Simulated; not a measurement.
**GaS (P6_3/mmc): band gap by G0W0 on PBE**

How far does one-shot GW move the PBE gap of GaS (P6_3/mmc)?

Calculated with an electronic-structure code; PBE, then G0W0 on it, plane waves, PAW.

**Experimental background.**

- Gap 3.05 eV: direct gap; 77 K; bulk crystal (earlier work) (quoted in “Vapor-liquid-solid growth of highly-mismatched semiconductor nanowires with high-fidelity van der Waals layer stacking”, 2022, arxiv:2211.03366).

- Gap 2.52 eV: optical gap from photocurrent edge; photoconductivity spectroscopy; bulk crystal (thick flake, 300-350 nm, on Au electrodes) (“Growth and Liquid-Phase Exfoliation of GaSe1−xSx Crystals”, 2022, pmc:9605154).

- Gap 2.58 eV: gap from photoconductivity onset (indirect); photoconductivity spectroscopy; 300 K; bulk crystal (layered crystal grown by chemical vapour transport with I2) (“Photoelectric Properties of GaS1−xSex (0 ≤ x ≤ 1) Layered Crystals”, 2024, pmc:11054839).

This is a report of a sequence of runs, with most program output left out.

**1. Set-up**

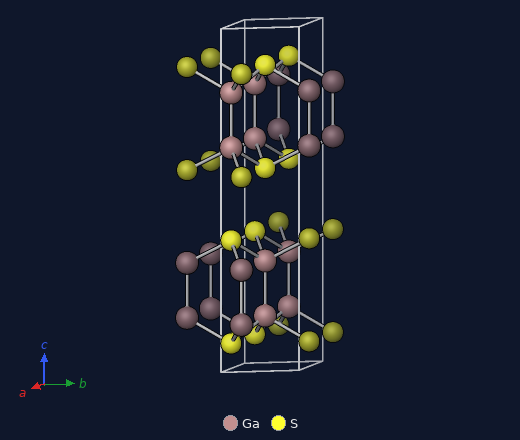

The cell as given, slightly off an axis (gallium pink, sulfur yellow). 2×1×1 cells are drawn. Some periodic images of atoms are drawn too.

Coordinates:

```cif
data_structure
_symmetry_space_group_name_H-M 'P6_3/mmc'
_symmetry_Int_Tables_number 194
_cell_length_a 3.5850
_cell_length_b 3.5850
_cell_length_c 15.5000
_cell_angle_alpha 90.000
_cell_angle_beta 90.000
_cell_angle_gamma 120.000
_cell_volume 172.52
loop_
_atom_site_label
_atom_site_type_symbol
_atom_site_symmetry_multiplicity
_atom_site_Wyckoff_symbol
_atom_site_fract_x
_atom_site_fract_y
_atom_site_fract_z
_atom_site_occupancy
Ga1 Ga 4 f 0.33333 0.66667 0.17000 1
S1 S 4 f 0.33333 0.66667 0.60000 1
```

The cell and positions come from the Crystallography Open Database and are kept as given unless a step says otherwise. The default PAW set here is soft_2. Its files were made with PBE.

**2. The PBE band structure**

The cheap functional maps the bands first; the places of the edges decide which points the dearer methods must see.

This step: DFT, PBE, plane waves, PAW.

The input, input.yaml:

```yaml
crystal:
  lattice:
    - [3.585, 0.0, 0.0]
    - [-1.7925, 3.1047010726, 0.0]
    - [0.0, 0.0, 15.5]
  atoms:
    - { symbol: Ga, position: [0.3333333333, 0.6666666667, 0.17] }
    - { symbol: Ga, position: [0.6666666667, 0.3333333333, 0.67] }
    - { symbol: Ga, position: [0.3333333333, 0.6666666667, 0.33] }
    - { symbol: Ga, position: [0.6666666667, 0.3333333333, 0.83] }
    - { symbol: S, position: [0.3333333333, 0.6666666667, 0.6] }
    - { symbol: S, position: [0.6666666667, 0.3333333333, 0.1] }
    - { symbol: S, position: [0.3333333333, 0.6666666667, 0.9] }
    - { symbol: S, position: [0.6666666667, 0.3333333333, 0.4] }
kpoints:
  mp_grid: { grid: [12, 12, 2] }
  band_path:
    path:
      - [[0.0, 0.0, 0.0], [0.5, 0.0, 0.0], [0.33333333, 0.33333333, 0.0], [0.0, 0.0, 0.0], [0.0, 0.0, 0.5], [0.5, 0.0, 0.5], [0.33333333, 0.33333333, 0.5], [0.0, 0.0, 0.5]]
      - [[0.5, 0.0, 0.5], [0.5, 0.0, 0.0]]
      - [[0.33333333, 0.33333333, 0.5], [0.33333333, 0.33333333, 0.0]]
    npoints: 10
hamiltonian:
  xc: pbe
scf:
  occupations: { method: fermi_dirac, width: 0.02 }
  n_extra_bands: 6
output:
  eigenvalues: true
  write_density: true
  write_potential: true
  elf: true
  volumetric_format: npy
```

Command:

```console
dft run input.yaml --threads 3 --pin off --max-ram 64512MiB --backend cuda --events-out ev --progress --plain --runs-dir out --devices 1 --max-vram 24GiB  # rebuilt from the run's record
```

It took 7.8 s on 1 × NVIDIA H100 80GB HBM3 (shared by 3 runs) with 3 threads of AMD EPYC 7R13 (Zen 3), shared host; peak memory 1.1 GiB; 11 s of CPU time.

This step gave:

```
filled bands         : 38
gap                  : 1.577 eV
valence top at       : Γ
conduction bottom at : M
least direct gap     : 1.644 eV
```

The gap is indirect, with the least direct gap 0.07 eV higher.

The electronic bands at the labelled points (eV, zero at the top of the highest nominally filled band):

| point | band 35 | band 36 | band 37 | band 38 | band 39 | band 40 | band 41 | band 42 |
| --- | --- | --- | --- | --- | --- | --- | --- | --- |
| Γ | -1.45 | -1.43 | -1.43 | 0.00 | 1.64 | 2.34 | 2.84 | 3.05 |
| M | -2.58 | -2.37 | -2.19 | -1.64 | 1.58 | 1.68 | 2.06 | 2.36 |
| K | -2.37 | -2.37 | -1.95 | -1.95 | 1.77 | 2.30 | 3.17 | 3.17 |
| Γ | -1.45 | -1.43 | -1.43 | 0.00 | 1.64 | 2.34 | 2.84 | 3.05 |
| A | -1.46 | -1.46 | -0.73 | -0.73 | 2.08 | 2.08 | 2.93 | 2.93 |
| L | -2.58 | -2.58 | -1.91 | -1.91 | 1.78 | 1.78 | 2.04 | 2.04 |
| H | -2.55 | -2.55 | -1.83 | -1.83 | 2.00 | 2.00 | 3.06 | 3.06 |
| A | -1.46 | -1.46 | -0.73 | -0.73 | 2.08 | 2.08 | 2.93 | 2.93 |
| jump to L | -2.58 | -2.58 | -1.91 | -1.91 | 1.78 | 1.78 | 2.04 | 2.04 |
| M | -2.58 | -2.37 | -2.19 | -1.64 | 1.58 | 1.68 | 2.06 | 2.36 |
| jump to H | -2.55 | -2.55 | -1.83 | -1.83 | 2.00 | 2.00 | 3.06 | 3.06 |
| K | -2.37 | -2.37 | -1.95 | -1.95 | 1.77 | 2.30 | 3.17 | 3.17 |

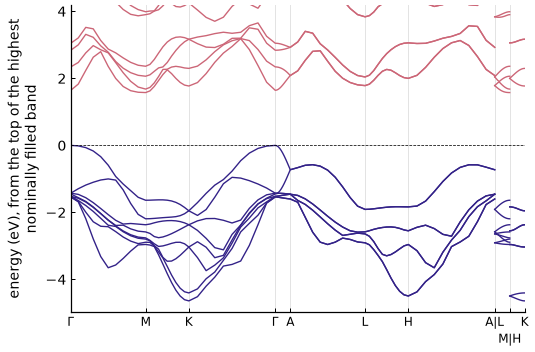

Electronic bands along the path; lines of filled and empty bands in two colours.

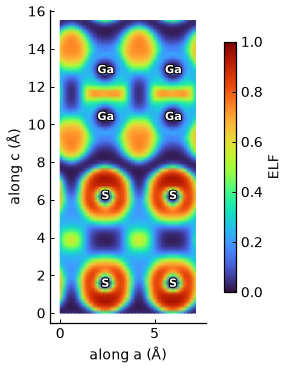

ELF in the ac plane at fractional y = 0.333, with atoms of Ga and S within 0.2 Å of it. It is the smooth field of the valence electrons, not physical close to the nuclei.

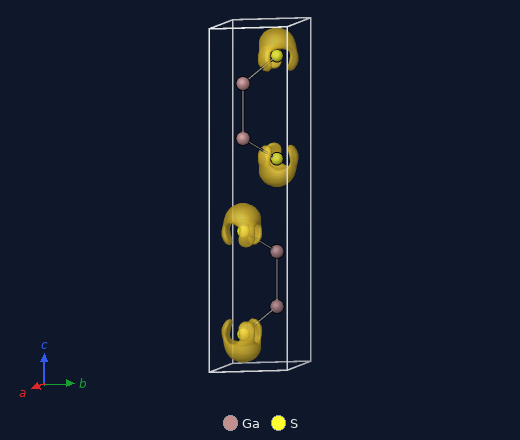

Surface of ELF = 0.85.

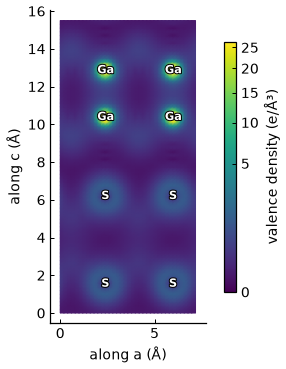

Valence density in the ac plane at fractional y = 0.333, with atoms of Ga and S within 0.2 Å of it. It is the smooth field of the valence electrons, not physical close to the nuclei. The colour scale is stretched toward low values.

**3. One-shot GW**

Now the one-shot GW correction: screening in the RPA, then the self-energy of the levels asked for.

This step: G0W0 on PBE, plane waves, PAW.

input.yaml, the sections that differ from step 2:

```yaml
kpoints:
  mp_grid: { grid: [6, 6, 2] }
scf:
  occupations: { method: fixed }
gw:
  n_empty_bands: 1278
  ecut_chi: 220.0
  qp_bands: [v2, c2]
  qp_kpoints: band_edges
  screening: { model: contour_deformation }
# crystal, hamiltonian: as in step 2
# output: removed
```

Wall time 85 s (1 × NVIDIA H100 80GB HBM3 (shared by 3 runs) with 3 threads); peak memory 5.7 GiB.

This step gave:

| Property | Result |
| --- | --- |
| bands summed | 1316 |
| RPA ε∞ on this mesh (eigenvalues) | 5.329, 6.815, 6.815 |
| plane waves in the screening matrix | 1327 |
| q-points in the mesh | 72 |
| G0W0 gap on the mesh | 2.458 eV |
| k of the valence top | 0, 0, 0 |
| k of the conduction bottom | 0, -0.5, 0 |
| starting gap on the mesh | 1.576 eV |
| Z at the valence top | 0.7639 |
| Z at the conduction bottom | 0.7940 |
| least direct G0W0 gap on the computed points | 2.663 eV |

The gap on the mesh goes from 1.58 eV to 2.46 eV, a correction of +0.88 eV. Between the two edge states, bare exchange in place of the xc potential would open the gap by 5.72 eV, and correlation takes back 4.84 eV.

Limits: finite bands, cutoff and mesh; no spin-orbit coupling. v1 is the top filled band, c1 the lowest empty one. The levels before and after the correction (eV, zero at the valence-band top of each column):

|  | conduction bottom | valence top |
| --- | --- | --- |
| Kohn-Sham | 1.58 | 0.00 |
| G0W0 | 2.46 | 0.00 |

|  | level | occupation | energy (eV) |
| --- | --- | --- | --- |
| Kohn-Sham | Γ v2 | 2 | -1.425 |
| Kohn-Sham | Γ v1 | 2 | 0.000 |
| Kohn-Sham | Γ c1 | 0 | 1.643 |
| Kohn-Sham | Γ c2 | 0 | 2.342 |
| Kohn-Sham | (0 -0.5 0) v2 | 2 | -2.191 |
| Kohn-Sham | (0 -0.5 0) v1 | 2 | -1.637 |
| Kohn-Sham | (0 -0.5 0) c1 | 0 | 1.576 |
| Kohn-Sham | (0 -0.5 0) c2 | 0 | 1.680 |
| G0W0 | Γ v2 | 2 | -1.444 |
| G0W0 | Γ v1 | 2 | 0.000 |
| G0W0 | Γ c1 | 0 | 2.663 |
| G0W0 | Γ c2 | 0 | 3.427 |
| G0W0 | (0 -0.5 0) v2 | 2 | -2.288 |
| G0W0 | (0 -0.5 0) v1 | 2 | -1.726 |
| G0W0 | (0 -0.5 0) c1 | 0 | 2.458 |
| G0W0 | (0 -0.5 0) c2 | 0 | 2.709 |

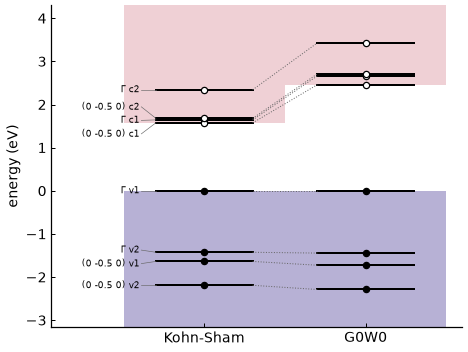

Levels before and after the correction. Shaded: valence and conduction bands. Filled marks are occupied levels, open marks empty ones.

Mean over the mesh in bins of 0.25 1/Å. Static inverse dielectric function, diagonal against length of q+G:

| length of q+G (Å⁻¹) | static inverse dielectric function, diagonal |
| --- | --- |
| 0.30 | 0.190 |
| 0.74 | 0.28 |
| 0.99 | 0.350 |
| 1.52 | 0.503 |
| 2.01 | 0.629 |
| 2.50 | 0.731 |
| 2.75 | 0.771 |
| 3.26 | 0.836 |
| 3.75 | 0.885 |
| 4.00 | 0.904 |
| 4.50 | 0.934 |
| 5.00 | 0.955 |
| 5.26 | 0.962 |
| 5.75 | 0.973 |
| 6.25 | 0.981 |
| 6.75 | 0.987 |
| 7.00 | 0.989 |
| 7.49 | 0.993 |

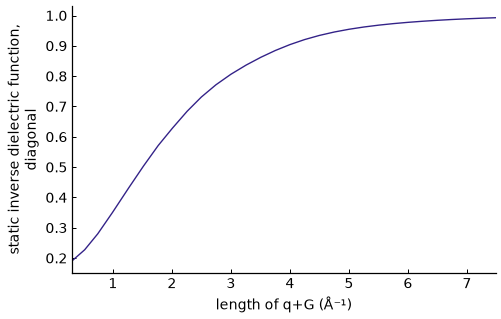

Static inverse dielectric function, diagonal, plotted against length of q+G.

The parts of the quasiparticle energy at the two band edges (eV; QP = start + Σx + Σc − Vxc):

| run | edge | start | Σx | Σc | Vxc | Z | QP |
| --- | --- | --- | --- | --- | --- | --- | --- |
| G0W0 | valence top | 6.35 | -17.55 | 1.19 | -15.52 | 0.76 | 5.52 |
| G0W0 | conduction bottom | 7.93 | -8.09 | -3.65 | -11.79 | 0.79 | 7.98 |

**4. Spin-orbit coupling**

The many-body steps leave out spin-orbit coupling, so its effect is taken from a two-component run, with twice the bands.

This step: DFT, PBE with spin-orbit coupling, plane waves, PAW.

input.yaml, the sections that differ from step 3:

```yaml
kpoints:
  mp_grid: { grid: [12, 12, 2] }
  band_path:
    path:
      - [0.0, 0.0, 0.0]
      - [0.5, 0.0, 0.0]
      - [0.33333333, 0.33333333, 0.0]
      - [0.0, 0.0, 0.5]
      - [0.5, 0.0, 0.5]
      - [0.33333333, 0.33333333, 0.5]
    npoints: 1
scf:
  occupations: { method: fixed }
  n_extra_bands: 12
magnetization:
  noncollinear: true
  spin_orbit: true
output:
  eigenvalues: true
# crystal, hamiltonian: as in step 3
# gw: removed
```

Wall time 8.9 s (1 × NVIDIA H100 80GB HBM3 (shared by 3 runs) with 3 threads); peak memory 1.1 GiB.

Numbers from this step:

```
gap                  : 1.575 eV
valence top at       : Γ
conduction bottom at : M
least direct gap     : 1.643 eV
```

The gap is that of PBE.

With spin-orbit coupling the PBE gap goes from 1.577 eV to 1.575 eV, a change of −0.001 eV, read at the same corners and edge points and on the mesh. Added to the G0W0 gap, 2.458 eV, it gives 2.457 eV.

**5. Results**

```yaml
pbe_gap: 1.58 eV, indirect
g0w0_gap_on_the_mesh: 2.46 eV, from k = Γ to k = (0.000, -0.500, 0.000)
with_the_spin_orbit_change: 2.46 eV
gw_settings: 6×6×2 mesh, 1278 empty bands, screening to 220 eV
known_limits: not at the basis limit
```

What this shows: The correction moves the gap on the mesh from 1.58 eV to 2.46 eV (+0.88 eV): the valence edge shifts by −0.83 eV and the conduction edge by +0.05 eV on the run's own scale. Z is 0.76 and 0.79 at the edges, as usual for well-defined quasiparticles. The GW step took 85 s, about 11 times the 7.8 s of the PBE step. The run is at finite bands, cutoff and mesh; with a second rung (632 bands and 132 eV gave 2.39 eV, 1316 bands and 220 eV 2.46 eV), a line in one over the bands estimates the limit at 2.52 eV on this mesh. Against experiment, by G0W0@PBE with the spin-orbit change: the direct gap of 2.66 eV lies −0.39 eV from the measured 3.05 eV (direct, 77 K, quoted 2022); the gap of 2.46 eV lies −0.06 eV from the measured 2.52 eV (optical, 2022); the gap of 2.46 eV lies −0.12 eV from the measured 2.58 eV (transport, 300 K, 2024). An exciton line or allowed optical edge lies below the quasiparticle gap by the binding energy; a forbidden edge can push the onset above it. The step to the limit would move the fundamental gap by +0.06 eV. The calculation has static nuclei and no excitons; a measured gap holds zero-point and thermal motion, which mostly lowers it.

[Paths, hosts, dates, memory and timing lines, banners, echoed tables and standing remarks are left out of the program output.]

[Logs are printed without paths, hosts, clocks, repeated set-up lines and the standing remarks that a program may print on its own settings, such as how far it seeks lower states.]

[Runs of the session that timed out or met a known fault of the program may be left out.]

[Cells called generated may have been cut or substituted from an entry of the Crystallography Open Database or the Materials Project.]

[Hosts, paths, dates, database ids (printed as entryN), source tags and the programs' standing remarks are cut or masked in the printed files.]
